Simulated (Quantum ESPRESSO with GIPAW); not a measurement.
# Parts of the ¹⁷O shielding in SiO₂

SiO₂, tetragonal, space group P4̄c2 (No. 116). GIPAW with PBEsol, as programmed for Quantum ESPRESSO, gave the shielding tensors, after the atoms had been relaxed in the given cell. The method adds up four parts: the currents of the core electrons, of the valence electrons as smooth waves, and two corrections for what these waves miss close to the nucleus, one diamagnetic and one paramagnetic.

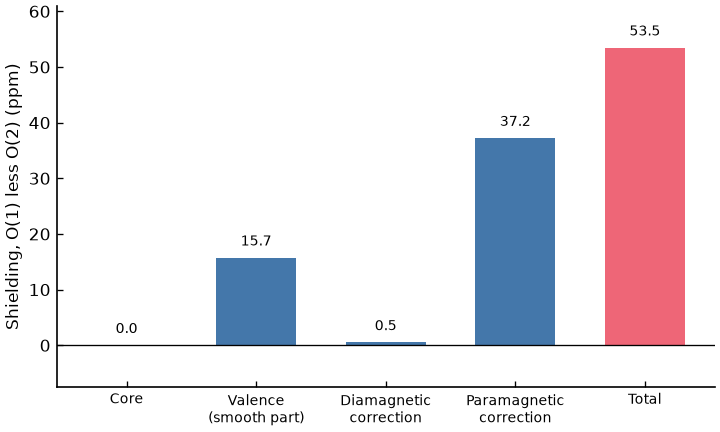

| site | neighbours | core | valence | diamagnetic corr. | paramagnetic corr. | shielding (ppm) |
| --- | --- | --- | --- | --- | --- | --- |
| O(2) | the bridge Si–O–Si (angle 124°) | 270.5 | 47.6 | 18.2 | −170.5 | 165.8 |
| O(3) | the bridge Si–O–Si (angle 166°) | 270.5 | 53.2 | 18.6 | −156.3 | 186.1 |
| O(1) | the bridge Si–O–Si (angle 169°) | 270.5 | 63.3 | 18.7 | −133.3 | 219.2 |

O(1) is shielded by 53.5 ppm more than O(2). Most of this, 37.2 ppm, comes from the paramagnetic correction. The core, though it shields strongly, is taken from the free atom and drops out of the difference. Paramagnetic currents need empty states that the field can mix in, so they answer to bonding far more than diamagnetic ones do. This is not the usual form of SiO₂, which has the space group P3₁21.

Unless a measurement is named, the values are calculated.

Measured cost of this study's runs, whether or not they are used above (PBEsol, SiO2, 24 atoms, k-mesh 2×2×2, cutoff 55 Ry), all on 4 MPI ranks of Arm Neoverse V1, shared host:

| program | run | wall time |
| --- | --- | --- |
| Quantum ESPRESSO's pw.x | SCF | 2.6 min |
| Quantum ESPRESSO's gipaw.x | NMR shieldings | 5.3 min |

Each time is that of one step. Some steps read the files of earlier runs, which need not all be listed here.

[This study's Quantum ESPRESSO runs used a patched development version (8.0dev).]
